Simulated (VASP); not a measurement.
# HfB2: formation energy of interstitial N, part 5 of 6

Wanted: what interstitial N costs in HfB2 and how the lattice relaxes round it. The start is a cell from a database of measured crystal structures.

VASP 6.6.1, plane waves and PAW; the level of theory is named at each step.

So far. Step 6 (Reference Hf): The run ended after 5 ionic steps, 0.039 eV below its first step, once forces and stress met EDIFFG = -0.02. Step 6 (Reference Hf): Energy at zero smearing: -125.57869 eV.

### Step 7. Relaxing the defect

This step: SCAN; plane waves and PAW (Hf, B, N) (VASP 6.6.1).

System of this step: Hf12B24N. The cell holds 37 atoms: 12 Hf, 24 B and 1 N. Cell: a = 6.424 Å, b = 6.424 Å, c = 14.002 Å, α = 113.7°, β = 113.7°, γ = 114.6°. It derives from HfB2. Nearest the centre at fractional (0.250, 0.250, 0.000): N37 at 0.00 Å, Hf1 at 1.74 Å, Hf2 at 1.74 Å, B34 at 1.80 Å, B13 at 1.80 Å, B22 at 1.80 Å, B25 at 1.80 Å, B35 at 1.80 Å.

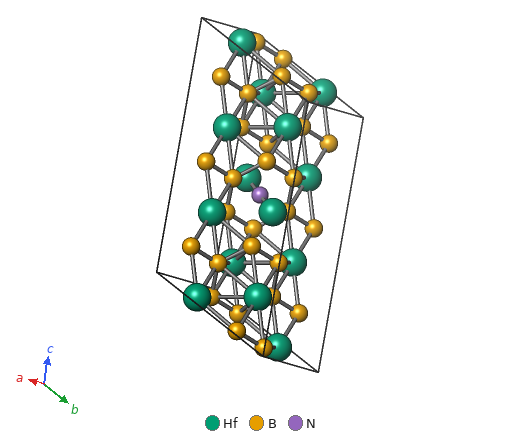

The cell of this step (hafnium teal, boron orange, nitrogen purple). Some periodic images of atoms are drawn too.

The host is treated as a metal, since its gap is under 0.3 eV or closed. The run keeps 8 symmetry operations, which cuts the number of k-points but bars distortions that break them. The atoms relax at the host's fixed cell.

INCAR reads:

```
SYSTEM = Hf12B24N
PREC = Normal
ENCUT = 400
EDIFF = 1E-05
NELM = 120
ISMEAR = 1
SIGMA = 0.2
LREAL = Auto
ALGO = Normal
METAGGA = SCAN
LASPH = .TRUE.
NBANDS = 88
LORBIT = 11
LWAVE = .FALSE.
LCHARG = .TRUE.
KPAR = 4
IBRION = 2
NSW = 50
ISIF = 2
EDIFFG = -0.03
POTIM = 0.4
MAXMIX = 40
ISYM = 2
```

POSCAR reads:

```
Hf12B24N
1.0
   -4.6810809556      2.7026233499      3.4706352879
    4.6810809556     -2.7026233499      3.4706352879
    4.6810809558      8.1078700497    -10.4119058637
Hf B N
12 24 1
Direct
    0.0000000000      0.0000000000      0.0000000000
    0.5000000000      0.5000000000      0.0000000000
    0.5000000000      0.0000000000      0.1666666700
    0.0000000000      0.5000000000      0.1666666700
    0.0000000000      0.0000000000      0.3333333300
    0.5000000000      0.5000000000      0.3333333300
    0.5000000000      0.0000000000      0.5000000000
    0.0000000000      0.5000000000      0.5000000000
    0.0000000000      0.0000000000      0.6666666700
    0.5000000000      0.5000000000      0.6666666700
    0.5000000000      0.0000000000      0.8333333300
    0.0000000000      0.5000000000      0.8333333300
    0.4166666700      0.5833333300      0.1666666700
    0.9166666700      0.0833333300      0.1666666700
    0.9166666700      0.5833333300      0.3333333300
    0.4166666700      0.0833333300      0.3333333300
    0.4166666700      0.5833333300      0.5000000000
    0.9166666700      0.0833333300      0.5000000000
    0.9166666700      0.5833333300      0.6666666700
    0.4166666700      0.0833333300      0.6666666700
    0.4166666700      0.5833333300      0.8333333300
    0.9166666700      0.0833333300      0.8333333300
    0.9166666700      0.5833333300      0.0000000000
    0.4166666700      0.0833333300      0.0000000000
    0.5833333300      0.4166666700      0.1666666700
    0.0833333300      0.9166666700      0.1666666700
    0.0833333300      0.4166666700      0.3333333300
    0.5833333300      0.9166666700      0.3333333300
    0.5833333300      0.4166666700      0.5000000000
    0.0833333300      0.9166666700      0.5000000000
    0.0833333300      0.4166666700      0.6666666700
    0.5833333300      0.9166666700      0.6666666700
    0.5833333300      0.4166666700      0.8333333300
    0.0833333300      0.9166666700      0.8333333300
    0.0833333300      0.4166666700      0.0000000000
    0.5833333300      0.9166666700      0.0000000000
    0.2500000000      0.2500000000      0.0000000000
```

KPOINTS reads:

```
Automatic mesh
0
Gamma
5 5 5
0 0 0
```

Potentials, in the order of the species: Hf, B and N (PBE family, release 64).

Launch:

```
> mpirun -np 4 vasp_std
```

The program printed:

```text
[banner, memory and clock lines left out]
running    4 mpi-ranks, on    1 nodes
 distrk:  each k-point on    1 cores,    4 groups
 distr:  one band on    1 cores,    1 groups

 POSCAR found type information on POSCAR HfB N
 POSCAR found :  3 types and      37 ions
 [... a notice as in an earlier step ...]

 LDA part: xc-table for (None), standard interpolation
 POSCAR, INCAR and KPOINTS ok, starting setup
 FFT: planning ... GRIDC
 FFT: planning ... GRID_SOFT
 FFT: planning ... GRID
 WAVECAR not read
 entering main loop
       N       E                     dE             d eps       ncg     rms          rms(c)
DAV:   1    -0.395582472447E+03   -0.39558E+03   -0.48070E+04  4752   0.106E+03
DAV:   2    -0.970861189219E+03   -0.57528E+03   -0.54863E+03  6000   0.213E+02
DAV:   3    -0.100334213336E+04   -0.32481E+02   -0.31758E+02  6072   0.495E+01
DAV:   4    -0.100396681357E+04   -0.62468E+00   -0.62104E+00  5960   0.715E+00
DAV:   5    -0.100398095074E+04   -0.14137E-01   -0.14118E-01  6016   0.974E-01    0.743E+01
DAV:   6    -0.969369868234E+03    0.34611E+02   -0.95629E+01  6016   0.239E+01    0.409E+01
DAV:   7    -0.969933763977E+03   -0.56390E+00   -0.13454E+01  6208   0.154E+01    0.142E+01
DAV:   8    -0.969247852704E+03    0.68591E+00   -0.50147E+00  5968   0.766E+00    0.243E+00
DAV:   9    -0.969231092808E+03    0.16760E-01   -0.85880E-01  5936   0.304E+00    0.134E+00
DAV:  10    -0.969232456219E+03   -0.13634E-02   -0.79255E-02  6056   0.939E-01    0.676E-01
DAV:  11    -0.969233989963E+03   -0.15337E-02   -0.15870E-02  5960   0.439E-01    0.204E-01
DAV:  12    -0.969233633546E+03    0.35642E-03   -0.17951E-03  6336   0.142E-01    0.799E-02
DAV:  13    -0.969233688751E+03   -0.55205E-04   -0.10584E-03  5920   0.962E-02    0.364E-02
DAV:  14    -0.969233701304E+03   -0.12553E-04   -0.83550E-05  5760   0.333E-02    0.137E-02
DAV:  15    -0.969233711690E+03   -0.10386E-04   -0.31775E-05  4688   0.185E-02    0.460E-03
DAV:  16    -0.969233713664E+03   -0.19737E-05   -0.16576E-06  3152   0.500E-03
   1 F= -.96923371E+03 E0= -.96923285E+03  d E =-.969234E+03
 curvature:   0.00 expect dE= 0.000E+00 dE for cont linesearch  0.000E+00
 trial: gam= 0.00000 g(F)=  0.101E+02 g(S)=  0.000E+00 ort = 0.000E+00 (trialstep = 0.100E+01)
 search vector abs. value=  0.101E+02
 bond charge predicted
       N       E                     dE             d eps       ncg     rms          rms(c)
DAV:   1    -0.967982658609E+03    0.12511E+01   -0.36587E+02  4760   0.522E+01    0.118E+01
DAV:   2    -0.969022595524E+03   -0.10399E+01   -0.17713E+01  6096   0.131E+01    0.804E+00
DAV:   3    -0.968966796349E+03    0.55799E-01   -0.25805E+00  5864   0.520E+00    0.496E+00
DAV:   4    -0.968941446692E+03    0.25350E-01   -0.32291E-01  5984   0.183E+00    0.167E+00
DAV:   5    -0.968913534073E+03    0.27913E-01   -0.18326E-01  5840   0.133E+00    0.773E-01
DAV:   6    -0.968915882783E+03   -0.23487E-02   -0.20734E-02  5832   0.471E-01    0.514E-01
DAV:   7    -0.968916089076E+03   -0.20629E-03   -0.31834E-03  6032   0.193E-01    0.178E-01
DAV:   8    -0.968916100679E+03   -0.11602E-04   -0.70805E-04  6064   0.975E-02    0.623E-02
DAV:   9    -0.968916120292E+03   -0.19614E-04   -0.16120E-04  5568   0.394E-02    0.375E-02
DAV:  10    -0.968916114918E+03    0.53745E-05   -0.66193E-05  5792   0.251E-02
   2 F= -.96891611E+03 E0= -.96891768E+03  d E =0.317599E+00
[... from here on, the cycles between the ionic steps are left out ...]
   3 F= -.97140584E+03 E0= -.97140668E+03  d E =-.217213E+01
   4 F= -.97140630E+03 E0= -.97140706E+03  d E =-.217259E+01
   5 F= -.97153391E+03 E0= -.97153395E+03  d E =-.127606E+00
   6 F= -.97155624E+03 E0= -.97155585E+03  d E =-.149933E+00
   7 F= -.97157158E+03 E0= -.97157141E+03  d E =-.153453E-01
   8 F= -.97157196E+03 E0= -.97157182E+03  d E =-.157241E-01
   9 F= -.97157395E+03 E0= -.97157373E+03  d E =-.198616E-02
  10 F= -.97157419E+03 E0= -.97157399E+03  d E =-.223140E-02
 curvature:  -0.46 expect dE=-0.307E-03 dE for cont linesearch -0.264E-06
 trial: gam= 0.12422 g(F)=  0.662E-03 g(S)=  0.000E+00 ort =-0.627E-04 (trialstep = 0.991E+00)
 search vector abs. value=  0.753E-03
 bond charge predicted
       N       E                     dE             d eps       ncg     rms          rms(c)
DAV:   1    -0.971574627916E+03   -0.43992E-03   -0.24441E-02  4904   0.517E-01    0.844E-02
DAV:   2    -0.971574644148E+03   -0.16232E-04   -0.72828E-04  6128   0.947E-02    0.295E-02
DAV:   3    -0.971574640604E+03    0.35437E-05   -0.55093E-05  5880   0.247E-02
  11 F= -.97157464E+03 E0= -.97157448E+03  d E =-.449878E-03
 trial-energy change:   -0.000450  1 .order   -0.000449   -0.000648   -0.000249
 step:   1.6091(harm=  1.6091)  dis= 0.00237  next Energy=  -971.574717 (dE=-0.526E-03)
 reached required accuracy - stopping structural energy minimisation
```

Elapsed: 21 min, on 4 MPI ranks of Intel Xeon 6975P-C (Granite Rapids), shared host; peak memory 2.2 GiB; 72 min of CPU time.

From OUTCAR (step 7):

```text
   NELECT =     125.0000    total number of electrons

 E-fermi :   8.3869

 k-point     1 :       0.0000    0.0000    0.0000
  band No.  band energies     occupation
    ...
     58       5.9973      2.00000
     59       6.0504      2.00000
     60       6.2165      2.00000
     61       6.7424      2.00000
     62       7.7546      2.00007
     63       8.5139      0.12961
     64       8.5722     -0.03141
     65       9.7742     -0.00000
     66       9.8066     -0.00000
     67       9.9094     -0.00000
    ...

  Total       17.3914555     16.8549487     22.9788898     -0.4646285      0.0000000      0.0000000
  in kB       79.3260575     76.8789383    104.8115111     -2.1192675      0.0000000      0.0000000
  external PRESSURE =      87.0055023 kB  Pullay stress =       0.0000000 kB

 POSITION                                       TOTAL-FORCE (eV/Angst)
 -----------------------------------------------------------------------------------
      0.00000      0.00000      6.75739         0.000000     -0.000000     -0.021306
      0.00000      0.00000      3.65452        -0.000000     -0.000000      0.021306
     -1.55675      2.70887     -0.00000        -0.003186     -0.005518      0.000000
      3.12433      0.00625     -0.00000        -0.003186     -0.005518      0.000000
      1.56503      2.71070     -3.48071        -0.001557     -0.002696      0.005501
      1.56503      2.71070      0.01007        -0.001557     -0.002696     -0.005501
      4.68108      2.70262      0.00000        -0.000000     -0.000000      0.000000
      4.68108      2.70262     -3.47064        -0.000000     -0.000000      0.000000
      3.11606      5.39717     -0.01007         0.001557      0.002696      0.005501
      3.11606      5.39717     -3.46056         0.001557      0.002696     -0.005501
      6.23783      5.39900     -3.47064         0.003186      0.005518     -0.000000
      1.55675      8.10162     -3.47064         0.003186      0.005518     -0.000000
      1.62614      0.94194      1.73532        -0.002790      0.018496      0.000000
     -3.08871      3.62952      1.73532         0.003147     -0.004489     -0.000000
      0.00256      3.65649      1.73532        -0.007349      0.000743     -0.000000
      0.00856      3.61588     -1.73532        -0.005395     -0.011366     -0.000000
      3.11440      3.60219     -1.73532         0.002135     -0.001300      0.000000
     -1.56239      6.31225     -1.73532         0.002194     -0.001198      0.000000
      1.51575      6.27741     -1.73532        -0.004318      0.005992      0.000000
      1.55392      6.29252     -5.20595         0.007146      0.010355      0.000000
      4.67455      6.26538     -5.20595         0.005461     -0.000481     -0.000000
     -0.00268      8.93125     -5.20595        -0.017413     -0.006832     -0.000000
     -1.55034      0.89509      5.20595        -0.014095      0.008138     -0.000000
      3.06891      9.03866     -8.67659         0.021123     -0.012196     -0.000000
[...]
-----------------------------------------------------------------------------------
    total drift:                                0.000000      0.000000     -0.000000

  FREE ENERGIE OF THE ION-ELECTRON SYSTEM (eV)
  ---------------------------------------------------
  free  energy   TOTEN  =      -971.5746406040 eV

  energy  without entropy=     -971.5741480847  energy(sigma->0) =     -971.57447643

[... 7 parts as in an earlier step ...]

[... 11 further parts left out ...]
```

This run has no spin polarisation. Its electron count is odd, so without a moment it is a metal by construction. The run keeps the 8 symmetry operations of its start, so it cannot find a distortion of lower symmetry.

Step by step:

| step | energy less that of the first step (eV) | largest force (eV/Å) |
| --- | --- | --- |
| 1 | 0.0000 | 10.9060 |
| 2 | 0.3176 | 10.6721 |
| 3 | -2.1721 | 0.7018 |
| 4 | -2.1726 | 0.6878 |
| 5 | -2.3002 | 0.2818 |
| 6 | -2.3225 | 0.2257 |
| 7 | -2.3379 | 0.1633 |
| 8 | -2.3382 | 0.2187 |
| 9 | -2.3402 | 0.1410 |
| 10 | -2.3405 | 0.0433 |
| 11 | -2.3409 | 0.0244 |

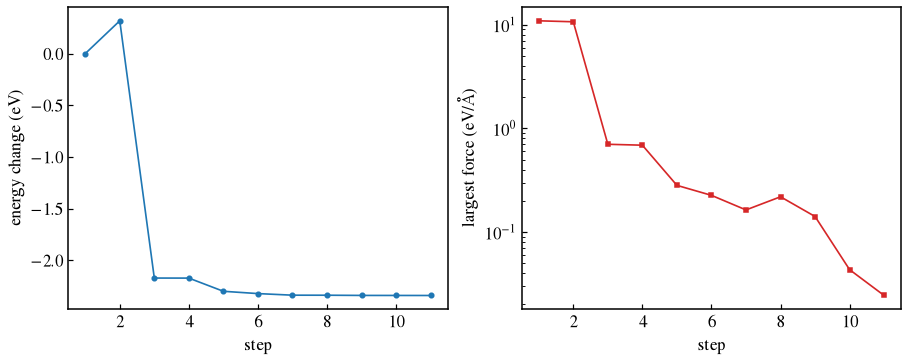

Energy and largest force along the relaxation.

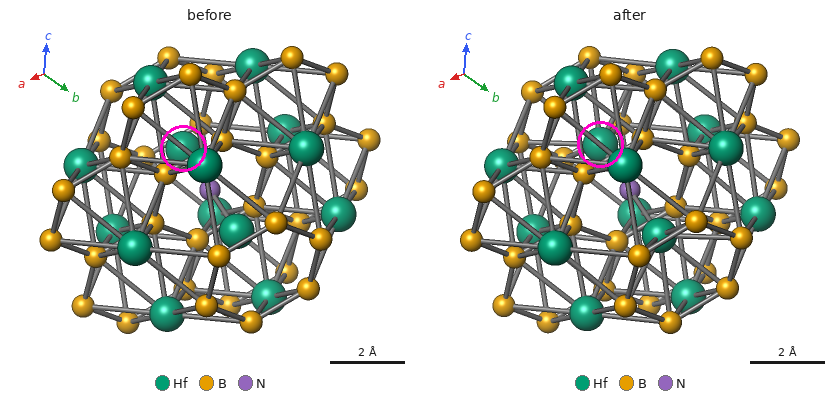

Before and after: the atoms that start within 5 Å of the centre. Hf1, which moves most, is ringed if it is among them.

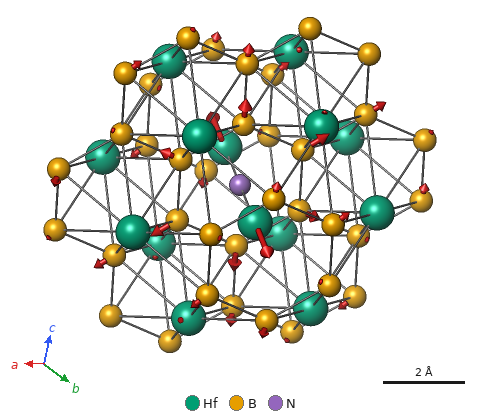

Displacements in the relaxation near the centre, exaggerated; the longest in the cell stands for 0.18 Å.

The atoms that moved most (Å):

| atom | dx | dy | dz | length |
| --- | --- | --- | --- | --- |
| Hf1 | 0.000 | 0.000 | -0.184 | 0.184 |
| Hf2 | 0.000 | 0.000 | 0.184 | 0.184 |
| B13 | 0.066 | 0.041 | 0.000 | 0.078 |
| B34 | -0.066 | -0.041 | 0.000 | 0.078 |
| B25 | 0.003 | 0.077 | 0.000 | 0.078 |
| B22 | -0.003 | -0.077 | 0.000 | 0.078 |
| B35 | 0.052 | -0.030 | 0.000 | 0.060 |
| B24 | -0.052 | 0.030 | 0.000 | 0.060 |

Final coordinates:

```cif
data_structure
_symmetry_space_group_name_H-M 'P 1'
_symmetry_Int_Tables_number 1
_cell_length_a 6.4236
_cell_length_b 6.4236
_cell_length_c 14.0021
_cell_angle_alpha 113.689
_cell_angle_beta 113.689
_cell_angle_gamma 114.592
_cell_volume 351.26
loop_
_atom_site_label
_atom_site_type_symbol
_atom_site_fract_x
_atom_site_fract_y
_atom_site_fract_z
_atom_site_occupancy
Hf1 Hf 0.97351 0.97351 0.00000 1
Hf2 Hf 0.52649 0.52649 0.00000 1
Hf3 Hf 0.50116 0.00116 0.16744 1
Hf4 Hf 0.00116 0.50116 0.16744 1
Hf5 Hf 0.00004 0.00004 0.33433 1
Hf6 Hf 0.50295 0.50295 0.33433 1
Hf7 Hf 0.50000 0.00000 0.50000 1
Hf8 Hf 0.00000 0.50000 0.50000 1
Hf9 Hf 0.99705 0.99705 0.66567 1
Hf10 Hf 0.49996 0.49996 0.66567 1
Hf11 Hf 0.49884 0.99884 0.83256 1
Hf12 Hf 0.99884 0.49884 0.83256 1
B13 B 0.42426 0.59767 0.17398 1
B14 B 0.92148 0.09087 0.17078 1
B15 B 0.92647 0.58865 0.33837 1
B16 B 0.41896 0.08585 0.33494 1
B17 B 0.41643 0.58220 0.49954 1
B18 B 0.91780 0.08357 0.50046 1
B19 B 0.91135 0.57353 0.66163 1
B20 B 0.41415 0.08104 0.66506 1
B21 B 0.40913 0.57852 0.82922 1
B22 B 0.90233 0.07574 0.82602 1
B23 B 0.91560 0.58440 0.00000 1
B24 B 0.42220 0.07780 0.00000 1
B25 B 0.59767 0.42426 0.17398 1
B26 B 0.09087 0.92148 0.17078 1
B27 B 0.08585 0.41896 0.33494 1
B28 B 0.58865 0.92647 0.33837 1
B29 B 0.58220 0.41643 0.49954 1
B30 B 0.08357 0.91780 0.50046 1
B31 B 0.08104 0.41415 0.66506 1
B32 B 0.57353 0.91135 0.66163 1
B33 B 0.57852 0.40913 0.82922 1
B34 B 0.07574 0.90233 0.82602 1
B35 B 0.07780 0.42220 0.00000 1
B36 B 0.58440 0.91560 0.00000 1
N37 N 0.25000 0.25000 0.00000 1
```

This step gave:

```
electronic cycles       : 74
electrons               : 125
free energy (TOTEN)     : -971.5746 eV
energy at zero smearing : -971.5745 eV
Fermi energy            : 8.387 eV
```

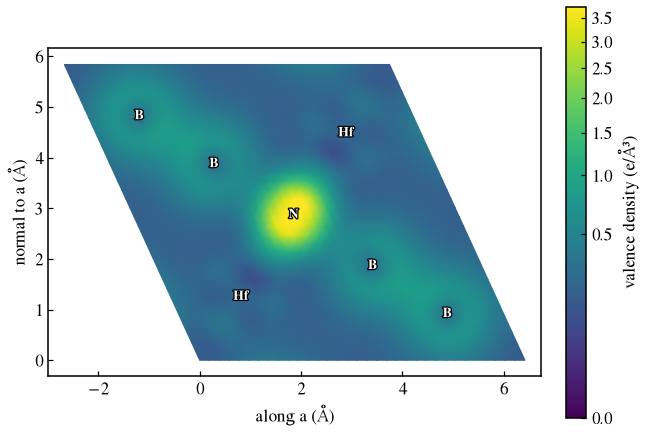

Valence density in the ab plane at fractional z = 0.000, through the centre, with atoms of Hf and B and N within 0.45 Å of it. It is the smooth field of the valence electrons, not physical close to the nuclei. The colour scale is stretched toward low values.

The run ended after 11 ionic steps, 2.341 eV below its first step, once the forces on the free atoms met EDIFFG = -0.03.

N is held at its start by the symmetry kept, and its nearest atoms are 6 B and 2 Hf at 1.86 to 1.92 Å.

### Step 8. Formation energies

This step: point defect, SCAN; plane waves and PAW (VASP 6.6.1).

Derived from the runs above.

Numbers from this step:

```
formation energy of the neutral defect : 8.452 eV
host formation enthalpy                : -1.063 eV/atom
```

Formation energy:

| formation energy (eV) | largest move (Å) |
| --- | --- |
| 8.452 | 0.1839 |

E_f is E(defect cell) less E(perfect cell), corrected for the atoms exchanged with their references.

References, in eV an atom: N -9.244 (N2 molecule), B -7.460 (crystal R-3m) and Hf -62.789 (crystal P6_3/mmc). They were run at the supercell's cutoff and functional, without U, and count both elements from their own phases.

[end of part 5 of 6]

[Lines on the potential files, build, host, timing and source positions are cut from VASP's logs without a mark.]

[Logs are printed without paths, hosts, clocks, repeated set-up lines and the standing remarks that a program may print on its own settings, such as how far it seeks lower states.]

[Hosts, paths, dates, database ids (printed as entryN), source tags and the programs' standing remarks are cut or masked in the printed files.]

[Runs that stopped without an error message from VASP are left out.]

[In band tables of VASP the shares of atoms and orbitals are scaled to a sum of 1 inside the atoms' spheres.]
